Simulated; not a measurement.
**KBr (Pm-3m): from the cell to its phonons**

Wanted: phonon frequencies of KBr (Pm-3m) and what follows from them.

Calculated with an electronic-structure code; DFT LDA, scalar-relativistic, plane waves, PAW; PAW set soft_1.

## (1) Starting point

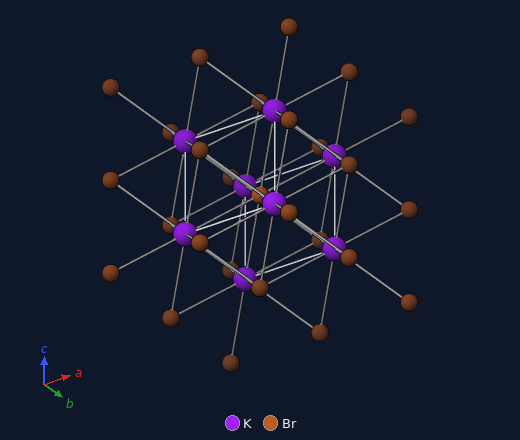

The starting structure, seen from a free direction (potassium purple, bromine orange). Some periodic images of atoms are drawn too.

## (2) Relaxation

Harmonic phonons are second derivatives at a point where the forces vanish, and they are wanted at zero stress, so atoms and cell are relaxed first.

Contents of input.yaml:

```yaml
crystal:
  lattice:
    - [4.043499, 0.0, 0.0]
    - [0.0, 4.043499, 0.0]
    - [0.0, 0.0, 4.043499]
  atoms:
    - { symbol: K, position: [0.0, 0.0, 0.0] }
    - { symbol: Br, position: [0.5, 0.5, 0.5] }
kpoints:
  mp_grid: { grid: [6, 6, 6] }
hamiltonian:
  xc: lda
  pseudopotentials: { kind: paw, paw: { folder: soft_1 }, xc_functional: pbe }
scf:
  occupations: { method: gaussian, width: 0.02 }
output:
  forces: true
  stress: true
  eigenvalues: true
  write_density: true
  write_potential: true
  elf: true
  volumetric_format: npy
relax:
  adjacent_minimum: "off"
  f_tol: 0.005
  max_steps: 80
  cell: { stress_tol: 0.05 }
```

Run with:

```
> dft run input.yaml --threads 4 --pin off --max-ram 10240MiB --backend cpu --events-out ev --progress --plain --runs-dir out
```

Numbers of over 12 decimals in the logs are rounded to 6 here.

The log of the run:

```text
Engine: dft, aarch64-unknown-linux-gnu
Pseudopotentials: kind: paw
Pseudopotential: K, paw, valence charge 9, recommended cutoff 420 eV (normal), soft_1/K.paw
Pseudopotential: Br, paw, valence charge 7, recommended cutoff 420 eV (normal), soft_1/Br.paw
Functional definition: SPW92
  exchange = slater_x
  correlation = pw_c
Crystal: 2 atoms, lattice volume = 66.111 Å³
Basis set: ecut = 420 eV, 1309 PW (Γ)
Bands: 12, of which v1, the nominal top of the filled ones, is band 8 counted from 1 (7 counted from 0)
Symmetry: 48 space group operations
Space group: Pm-3m (ITA 221), of the structure as read, at distance tolerance 4.0e-5 Å
k-points: 20 of 216
Non-local potential: K, projectors of the file, l = 0: 3, l = 1: 2, l = 2: 2
Non-local potential: Br, projectors of the file, l = 0: 2, l = 1: 2, l = 2: 2
PAW form: soft (Blöchl's): semilocal exchange-correlation on the pseudo side does not see the compensation charge
PAW frozen core: K, regenerated for the run's functional, and the local potential with it (the file was generated under x = pbe(κ = 0.804, μ = 0.219515), c = pbe(β = 0.066725))
PAW frozen core: Br, regenerated for the run's functional, and the local potential with it (the file was generated under x = pbe(κ = 0.804, μ = 0.219515), c = pbe(β = 0.066725))
PAW one-centre angular grid: K, 110 points (default); XC on 64 Gauss nodes
PAW one-centre angular grid: Br, 110 points (default); XC on 64 Gauss nodes
Initial density: superposition of atomic densities (chi_scale 0.1, normalization cell, long waves kept (reshape's long-wave potential 0.00 eV rms))
Initial wavefunctions: pseudopotential atomic-orbital guess
Functional: x = slater, c = lda
SCF iter   1: F=—  HF=-4194.179076 eV  |F-HF|=—  |Δ(HF+E_count)|=         —  Δρ=3.66e-2  dr2=1.57e0  ethr=3.10e-3  ⟨swp⟩=6.1  Hψ=1559  notcnv=0
preconditioner: auto → none  [insulator: Δε(μ)=2.347 eV  Ē_g=14.290 eV  σ=0.020 eV  W_gap=1.00  n_scr=6 (ndim 8)  ℏωp=17.1 eV  f_vac=0.000  D(μ)=0.00/eV (n_scr^D=0)  ε∞_Penn≈2.4]
SCF iter   2: F=—  HF=-4193.512896 eV  |F-HF|=—  |Δ(HF+E_count)|=   6.66e-1  Δρ=8.99e-3  dr2=6.75e-2  ethr=3.10e-3  ⟨swp⟩=3.1  Hψ=720  notcnv=0
SCF iter   3: F=—  HF=-4193.493786 eV  |F-HF|=—  |Δ(HF+E_count)|=   1.91e-2  Δρ=3.44e-3  dr2=6.57e-3  ethr=4.22e-4  ⟨swp⟩=2.0  Hψ=388  notcnv=0
SCF iter   4: F=—  HF=-4193.493459 eV  |F-HF|=—  |Δ(HF+E_count)|=   3.27e-4  Δρ=9.12e-4  dr2=4.02e-4  ethr=4.11e-5  ⟨swp⟩=3.4  Hψ=444  notcnv=0
SCF iter   5: F=—  HF=-4193.493561 eV  |F-HF|=—  |Δ(HF+E_count)|=   1.02e-4  Δρ=6.12e-5  dr2=3.40e-6  ethr=2.51e-6  ⟨swp⟩=2.5  Hψ=389  notcnv=0
SCF iter   6: F=—  HF=-4193.493562 eV  |F-HF|=—  |Δ(HF+E_count)|=   5.74e-7  Δρ=1.36e-5  dr2=1.69e-7  ethr=2.13e-8  ⟨swp⟩=2.6  Hψ=397  notcnv=0
SCF iter   7: F=-4193.493561 eV  HF=-4193.493561 eV  |F-HF|=7.46e-10  |Δ(HF+E_count)|=   6.28e-8  Δρ=1.29e-6  dr2=1.14e-9  ethr=6.25e-10  ⟨swp⟩=8.6  Hψ=1698  notcnv=0
SCF 1 converged in 7 iterations: F = -4193.493561 eV  dr2 = 1.14e-9
  greatest PAW one-centre occupation: 0.985 electrons in one spin orbital (limit 2), on the K atom at site 0 (counted from 0), in its partial waves of l = 0
relax step   1: F+E_penalty+E_count = -4193.49356147 eV  Δ(F+E_penalty+E_count) = +0.000e0 eV  max|allowed force component| = 8.135e-30 eV/Å  Δτ_max = 0.0000 Å  P = -2.639 GPa  Ω = 66.111 Å³  (7 SCF iters, dr2 threshold 1.00e-7 eV, accepted)
Crystal: 2 atoms, lattice volume = 61.841 Å³
Basis set: ecut = 420 eV, 1213 PW (Γ)
Initial density: handed on by an earlier stage of this run
Initial wavefunctions: those handed on with the density
iter 1 solved again at ethr=1.82e-5 eV; its pass at ethr=3.10e-3 eV (dr2=2.91e-3 eV) is discarded
SCF iter   1: F=—  HF=-4193.555918 eV  |F-HF|=—  |Δ(HF+E_count)|=         —  Δρ=1.34e-3  dr2=3.14e-3  ethr=1.82e-5  ⟨swp⟩=1.3  Hψ=1800  notcnv=0
preconditioner: auto → none  [insulator: Δε(μ)=3.619 eV  Ē_g=14.535 eV  σ=0.020 eV  W_gap=1.00  n_scr=6 (ndim 8)  ℏωp=17.7 eV  f_vac=0.001  D(μ)=0.00/eV (n_scr^D=0)  ε∞_Penn≈2.5]
SCF iter   2: F=—  HF=-4193.554512 eV  |F-HF|=—  |Δ(HF+E_count)|=   1.41e-3  Δρ=6.55e-4  dr2=2.21e-4  ethr=1.82e-5  ⟨swp⟩=2.5  Hψ=453  notcnv=0
SCF iter   3: F=—  HF=-4193.554439 eV  |F-HF|=—  |Δ(HF+E_count)|=   7.36e-5  Δρ=2.43e-4  dr2=3.32e-5  ethr=1.38e-6  ⟨swp⟩=2.1  Hψ=298  notcnv=0
SCF iter   4: F=—  HF=-4193.554426 eV  |F-HF|=—  |Δ(HF+E_count)|=   1.28e-5  Δρ=2.59e-5  dr2=3.23e-7  ethr=2.08e-7  ⟨swp⟩=2.1  Hψ=376  notcnv=0
SCF iter   5: F=-4193.554426 eV  HF=-4193.554426 eV  |F-HF|=7.48e-9  |Δ(HF+E_count)|=   1.03e-8  Δρ=6.93e-6  dr2=1.45e-8  ethr=1.25e-9  ⟨swp⟩=9.2  Hψ=1732  notcnv=0
SCF 2 converged in 5 iterations: F = -4193.554426 eV  dr2 = 1.45e-8
relax step   2: F+E_penalty+E_count = -4193.55442587 eV  Δ(F+E_penalty+E_count) = -6.086e-2 eV  max|allowed force component| = 1.003e-30 eV/Å  Δτ_max = 0.0000 Å  P = -1.844 GPa  Ω = 61.841 Å³  energy of the carried Pulay correction = +2.958e-4 eV  (5 SCF iters, dr2 threshold 2.00e-7 eV, accepted)
Crystal: 2 atoms, lattice volume = 53.809 Å³
Basis set: ecut = 420 eV, 1021 PW (Γ)
iter 1 solved again at ethr=5.47e-5 eV; its pass at ethr=3.10e-3 eV (dr2=8.76e-3 eV) is discarded
SCF iter   1: F=—  HF=-4193.587682 eV  |F-HF|=—  |Δ(HF+E_count)|=         —  Δρ=2.58e-3  dr2=8.86e-3  ethr=5.47e-5  ⟨swp⟩=1.6  Hψ=1867  notcnv=0
preconditioner: auto → none  [insulator: Δε(μ)=4.114 eV  Ē_g=14.860 eV  σ=0.020 eV  W_gap=1.00  n_scr=6 (ndim 8)  ℏωp=18.9 eV  f_vac=0.001  D(μ)=0.00/eV (n_scr^D=0)  ε∞_Penn≈2.6]
SCF iter   2: F=—  HF=-4193.583616 eV  |F-HF|=—  |Δ(HF+E_count)|=   4.07e-3  Δρ=1.23e-3  dr2=6.24e-4  ethr=5.47e-5  ⟨swp⟩=2.4  Hψ=446  notcnv=0
SCF iter   3: F=—  HF=-4193.583408 eV  |F-HF|=—  |Δ(HF+E_count)|=   2.07e-4  Δρ=4.78e-4  dr2=9.71e-5  ethr=3.90e-6  ⟨swp⟩=2.1  Hψ=375  notcnv=0
SCF iter   4: F=—  HF=-4193.583376 eV  |F-HF|=—  |Δ(HF+E_count)|=   3.20e-5  Δρ=5.17e-5  dr2=1.23e-6  ethr=6.07e-7  ⟨swp⟩=2.0  Hψ=398  notcnv=0
SCF iter   5: F=-4193.583376 eV  HF=-4193.583376 eV  |F-HF|=1.89e-8  |Δ(HF+E_count)|=   1.21e-7  Δρ=1.30e-5  dr2=3.81e-8  ethr=1.25e-9  ⟨swp⟩=11.0  Hψ=1864  notcnv=0
SCF 3 converged in 5 iterations: F = -4193.583376 eV  dr2 = 3.81e-8
relax step   3: F+E_penalty+E_count = -4193.58337627 eV  Δ(F+E_penalty+E_count) = -2.895e-2 eV  max|allowed force component| = 1.019e-30 eV/Å  Δτ_max = 0.0000 Å  P = +1.132 GPa  Ω = 53.809 Å³  energy of the carried Pulay correction = +9.097e-4 eV  (5 SCF iters, dr2 threshold 2.00e-7 eV, accepted)
[...]
relax step   4: F+E_penalty+E_count = -4193.59104041 eV  Δ(F+E_penalty+E_count) = -7.664e-3 eV  max|allowed force component| = 1.027e-30 eV/Å  Δτ_max = 0.0000 Å  P = -0.028 GPa  Ω = 56.195 Å³  energy of the carried Pulay correction = +7.189e-4 eV  (4 SCF iters, dr2 threshold 2.00e-7 eV, accepted)
Initial wavefunctions: pseudopotential atomic-orbital guess (no wavefunctions were taken with the density)
iter 1 solved again at ethr=5.20e-7 eV; its pass at ethr=3.10e-3 eV (dr2=8.32e-5 eV) is discarded
SCF iter   1: F=—  HF=-4193.590417 eV  |F-HF|=—  |Δ(HF+E_count)|=         —  Δρ=1.24e-4  dr2=1.14e-6  ethr=5.20e-7  ⟨swp⟩=3.1  Hψ=2185  notcnv=0
preconditioner: auto → none  [insulator: Δε(μ)=4.023 eV  Ē_g=14.761 eV  σ=0.020 eV  W_gap=1.00  n_scr=6 (ndim 8)  ℏωp=18.5 eV  f_vac=0.000  D(μ)=0.00/eV (n_scr^D=0)  ε∞_Penn≈2.6]
SCF iter   2: F=—  HF=-4193.590416 eV  |F-HF|=—  |Δ(HF+E_count)|=   4.75e-7  Δρ=6.03e-5  dr2=2.45e-7  ethr=7.11e-9  ⟨swp⟩=2.2  Hψ=337  notcnv=0
SCF iter   3: F=—  HF=-4193.590417 eV  |F-HF|=—  |Δ(HF+E_count)|=   1.75e-7  Δρ=6.25e-6  dr2=1.14e-8  ethr=1.53e-9  ⟨swp⟩=1.1  Hψ=254  notcnv=0
SCF iter   4: F=—  HF=-4193.590417 eV  |F-HF|=—  |Δ(HF+E_count)|=   2.27e-9  Δρ=6.15e-7  dr2=1.01e-10  ethr=7.14e-11  ⟨swp⟩=2.0  Hψ=328  notcnv=0
SCF iter   5: F=-4193.590417 eV  HF=-4193.590417 eV  |F-HF|=5.46e-12  |Δ(HF+E_count)|=  3.27e-11  Δρ=2.72e-7  dr2=8.51e-12  ethr=1.00e-12  ⟨swp⟩=5.9  Hψ=1019  notcnv=0
SCF 5 converged in 5 iterations: F = -4193.590417 eV  dr2 = 8.51e-12
relax step   5: F+E_penalty+E_count = -4193.59041662 eV  Δ(F+E_penalty+E_count) = +6.238e-4 eV  max|allowed force component| = 3.040e-31 eV/Å  Δτ_max = 0.0000 Å  P = -0.032 GPa  Ω = 56.195 Å³  stress off target by 3.17e-2 GPa  SCF on the basis re-selected at this cell (its energy is not comparable with the rows above)  (5 SCF iters)
basis re-selected at this cell: Δ(F+E_penalty+E_count) = +6.238e-4 eV, ΔP = -0.004 GPa vs the last step (what re-selecting the basis moved, of the pressure what is left beyond the Pulay correction that the steps carried, after the strain that the cell walked since its last selection, with what the two solves' SCF thresholds leave and, on support functions, any second-order correction that the steps lacked; it is no measure of the basis error at this ecutwfc). The dense FFT grid was sized anew with the basis: this SCF ran on 27×27×27 points, the steps before it on 30×30×30, so part of this shift can come from that change (see relax.cell in the input reference). [rest of the remark cut]
SCF converged after 5 iterations
Free energy (F): -4193.590417 eV
Harris-Foulkes:  -4193.590417 eV  (|F-HF|=5.46e-12)
Internal energy: -4193.590417 eV  (E = F + TS)
E sigma→0 (E₀):  -4193.590417 eV
Fermi energy:    5.458360 eV
--- Per-component energies (eV) ---
  E_band       = -105.264683
  E_kinetic    = 388.159549
  E_local      = -688.157735  (includes V_loc(G=0)·N_el)
  E_nonlocal   = 68.766528
  E_hartree    = 219.263931
  E_xc         = -329.405991
  E_vxc        = -275.384683  (∫ρ·V_xc dr)
  E_paw        = -2969.421133  (= ΣΔE_a)
  E_vpaw       = -37.176214  (= ΣTr[D̂ρ^β])
  E_aug_tail   = -0.000005  (compensation charges beyond the density's cutoff)
  E_ewald      = -883.259572
  E_core_change = 0.464011  (= ΣΔE_core)
  E_smearing   = -0.000000  (= −TS)
  E_closure    = 0.000000  (closes the sum)
  Σ components = -4193.590417   (vs F -4193.590417, Δ=0.00e0)
--- Forces (eV/Å), atoms counted from 1 ---
  atom   1  K      0.00000000     0.00000000     0.00000000
  atom   2  Br     0.00000000    -0.00000000     0.00000000
  max |Σ_I F_I| component: 7.07e-31 eV/Å
--- Stress (GPa, compression-positive) ---
       -0.031712      -0.000000       0.000000
       -0.000000      -0.031712       0.000000
        0.000000       0.000000      -0.031712
  P = ⅓ Tr σ = -0.0317 GPa (-0.317 kbar)
--- Band table (eV; the first three rows and the last of 20) ---
  k-point 0: bands = [... 4 lower, -8.3113, 3.1245, 3.1245, 3.1245, 7.4699, 8.7730, 8.7730, 13.2357]
  k-point 1: bands = [... 4 lower, -8.2670, 2.3810, 3.1201, 3.1201, 8.1823, 9.0126, 9.5515, 13.1552]
  k-point 2: bands = [... 4 lower, -8.1654, 1.3157, 3.1096, 3.1096, 9.4248, 9.6833, 11.0934, 13.1721]
  k-point 19: bands = [... 4 lower, -8.5019, 1.5083, 1.5083, 1.5083, 10.9177, 10.9177, 10.9177, 13.3030]
--- Relaxed structure (4 steps of the walk, 4 accepted, 1 SCFs on fresh bases) ---
  F+E_penalty+E_count = -4193.59041662 eV   max|allowed force component| = 3.040e-31 eV/Å   (the final SCF, on the basis selected at the relaxed cell)
  cell:  # Å, volume = 56.1948 Å³
    - [3.830294, 0, 0]
    - [0, 3.830294, 0]
    - [0, 0, 3.830294]
  atoms:
    - { symbol: K, position: [0, 0, 0] }
    - { symbol: Br, position: [0.5, 0.5, 0.5] }
```

Wall time 1.9 s (4 threads of Arm Neoverse V2, shared host); peak memory 0.31 GiB.

The steps of the relaxation:

| step | energy less that of the first step (eV) | largest force component (eV/Å) | pressure (GPa) | volume (Å³) |
| --- | --- | --- | --- | --- |
| 1 | 0.0000 | 0.0000 | -2.64 | 66.11 |
| 2 | -0.0609 | 0.0000 | -1.84 | 61.84 |
| 3 | -0.0898 | 0.0000 | 1.13 | 53.81 |
| 4 | -0.0975 | 0.0000 | -0.03 | 56.19 |
| 5* | -0.0969 | 0.0000 | -0.03 | 56.19 |

Relaxation steps marked * repeat the geometry before them on a plane-wave basis chosen anew for their cell, so energy and pressure can jump there.

The run keeps the 48 symmetry operations that it works with, so distortions that break them were not tested.

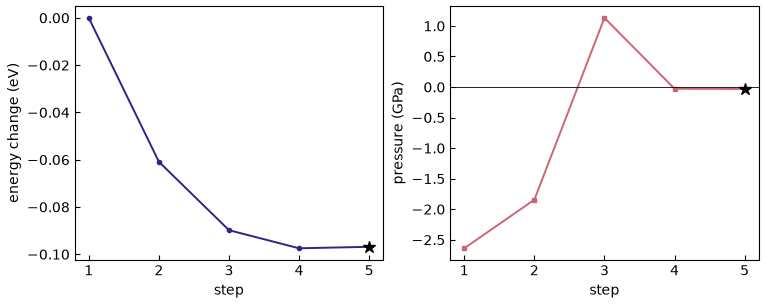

Energy and pressure along the relaxation. Stars mark steps on a basis chosen anew.

| conventional cell, symmetrised | before | after | change |
| --- | --- | --- | --- |
| a (Å) | 4.043 | 3.830 | -5.3 % |
| b (Å) | 4.043 | 3.830 | -5.3 % |
| c (Å) | 4.043 | 3.830 | -5.3 % |
| volume (Å³/atom) | 33.06 | 28.10 | -15.0 % |

The relaxed structure:

```xyz
2
Lattice="3.8303 0.0000 0.0000 0.0000 3.8303 0.0000 0.0000 0.0000 3.8303" Properties=species:S:1:pos:R:3 pbc="T T T"
K     0.0000    0.0000    0.0000
Br    1.9151    1.9151    1.9151
```

This step gave:

* pressure: -0.03171 GPa
* gap on the k-mesh: 4.023 eV
* volume per atom: 28.10 Å³
* direct gap on mesh: 4.345 eV

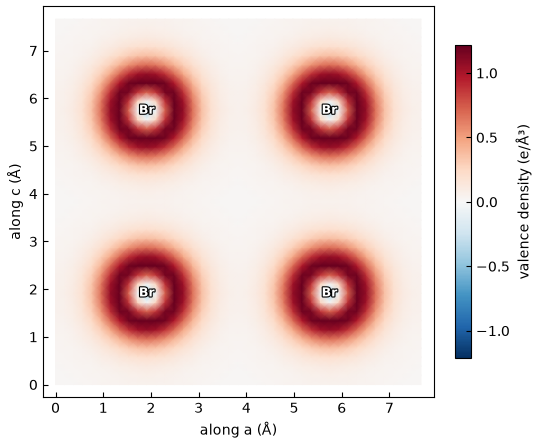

Valence density in the ac plane at fractional y = 0.500, with atoms of Br within 0.2 Å of it. It is the smooth field of the valence electrons, not physical close to the nuclei.

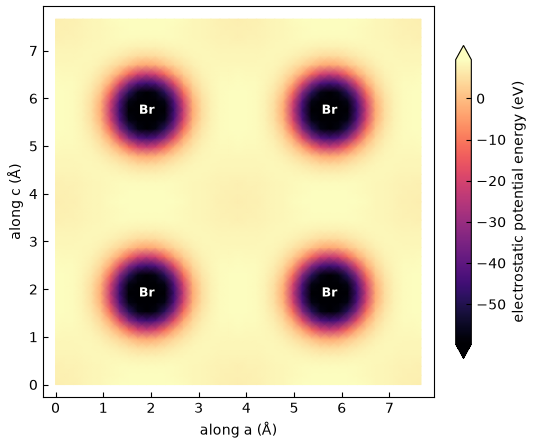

Electrostatic potential energy in the ac plane at fractional y = 0.500, with atoms of Br within 0.2 Å of it. With pseudopotentials it is smooth inside the atoms' cores, unlike the true potential.

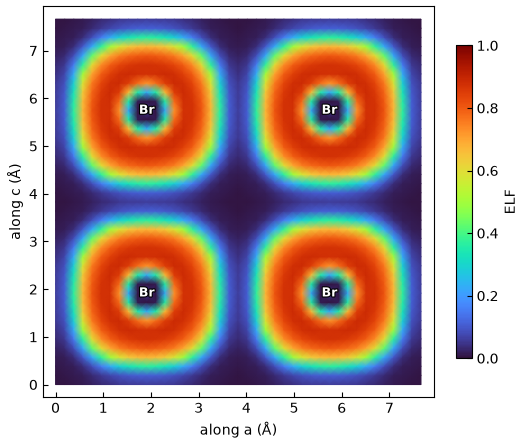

ELF in the ac plane at fractional y = 0.500, with atoms of Br within 0.2 Å of it. It is the smooth field of the valence electrons, not physical close to the nuclei.

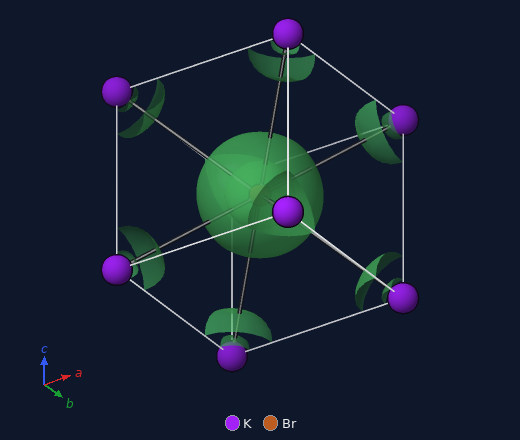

Surface of ELF = 0.81.

In this step the volume went from 33.06 to 28.10 Å³/atom.

## (3) Bringing the structure to rest

The relaxation is repeated from its end on the same settings, as a check that it has come to rest.

input.yaml, the sections that differ from step 2:

```yaml
crystal:
  lattice:
    - [3.8302935682, 0.0, 0.0]
    - [0.0, 3.8302935682, 0.0]
    - [0.0, 0.0, 3.8302935682]
  atoms:
    - { symbol: K, position: [0.0, 0.0, 0.0] }
    - { symbol: Br, position: [0.5, 0.5, 0.5] }
output:
  forces: true
  stress: true
  eigenvalues: true
# kpoints, hamiltonian, scf, relax: as in step 2
```

The log of the run:

```text
[...]
Crystal: 2 atoms, lattice volume = 56.195 Å³
Basis set: ecut = 420 eV, 1045 PW (Γ)
Bands: 12, of which v1, the nominal top of the filled ones, is band 8 counted from 1 (7 counted from 0)
Symmetry: 48 space group operations
[...]
k-points: 20 of 216
[...]
k-point 19: bands = [... 4 lower, -8.5020, 1.5083, 1.5083, 1.5083, 10.9177, 10.9177, 10.9177, 13.3030]
--- Relaxed structure (1 steps of the walk, 1 accepted, 1 SCFs on fresh bases) ---
[...]
cell:  # Å, volume = 56.1948 Å³
    - [3.8302935682, 0.0, 0.0]
    - [0.0, 3.8302935682, 0.0]
    - [0.0, 0.0, 3.8302935682]
  atoms:
    - { symbol: K, position: [0.0, 0.0, 0.0] }
    - { symbol: Br, position: [0.500000, 0.500000, 0.500000] }
[key lines of the parts left out:]
SCF converged after 3 iterations
Free energy (F): -4193.590417 eV
Fermi energy:    5.458358 eV
P = ⅓ Tr σ = -0.0317 GPa (-0.317 kbar)
```

The job ended after 0.73 s (4 threads; peak memory 0.29 GiB).

Little changed from the start: no atom moved by 0.005 Å and no cell edge by 0.1 %.

In this step the volume went from 28.10 to 28.10 Å³/atom.

## (4) Tight relaxation

Phonons need a cell at rest on their own settings, so the relaxation is repeated with tight tolerances on forces and stress, using the mesh and the filling of the phonon run that follows.

input.yaml, the sections that differ from step 3:

```yaml
kpoints:
  mp_grid: { grid: [8, 8, 8] }
scf:
  occupations: { method: fixed }
relax:
  adjacent_minimum: "off"
  f_tol: 0.001
  max_steps: 60
  cell: { stress_tol: 0.01 }
# crystal, hamiltonian, output: as in step 3
```

The log of the run:

```text
[...]
Crystal: 2 atoms, lattice volume = 56.195 Å³
Basis set: ecut = 420 eV, 1045 PW (Γ)
Bands: 12, of which v1, the nominal top of the filled ones, is band 8 counted from 1 (7 counted from 0)
Symmetry: 48 space group operations
[...]
k-points: 35 of 512
[...]
k-point 34: bands = [... 4 lower, -8.4871, 1.5174, 1.5174, 1.5174, 10.9355, 10.9355, 10.9355, 13.3237]
--- Relaxed structure (3 steps of the walk, 3 accepted, 1 SCFs on fresh bases) ---
[...]
cell:  # Å, volume = 56.1120 Å³
    - [3.828412, 0, 0]
    - [0, 3.828412, 0]
    - [0.0, 0, 3.828412]
  atoms:
    - { symbol: K, position: [0, 0, 0] }
    - { symbol: Br, position: [0.5, 0.5, 0.5] }
[key lines of the parts left out:]
SCF converged after 7 iterations
Free energy (F): -4193.590740 eV
Fermi energy:    3.460580 eV
P = ⅓ Tr σ = -0.0000 GPa (-0.000 kbar)
```

The job ended after 1.8 s (4 threads; peak memory 0.3 GiB).

Little changed from the start: no atom moved by 0.005 Å and no cell edge by 0.1 %.

Numbers from this step:

* pressure: -3.72e-5 GPa
* gap on the k-mesh: 4.029 eV
* volume per atom: 28.06 Å³
* direct gap on mesh: 4.352 eV

The forces vanish by symmetry and the pressure is 0.000 GPa, within the tolerances set. The cell now holds 28.06 Å³/atom.

(Part 1 of 3 ends here.)

[Logs are printed without paths, hosts, clocks, repeated set-up lines and the standing remarks that a program may print on its own settings, such as how far it seeks lower states.]

[Hosts, paths, dates, database ids (printed as entryN), source tags and the programs' standing remarks are cut or masked in the printed files.]
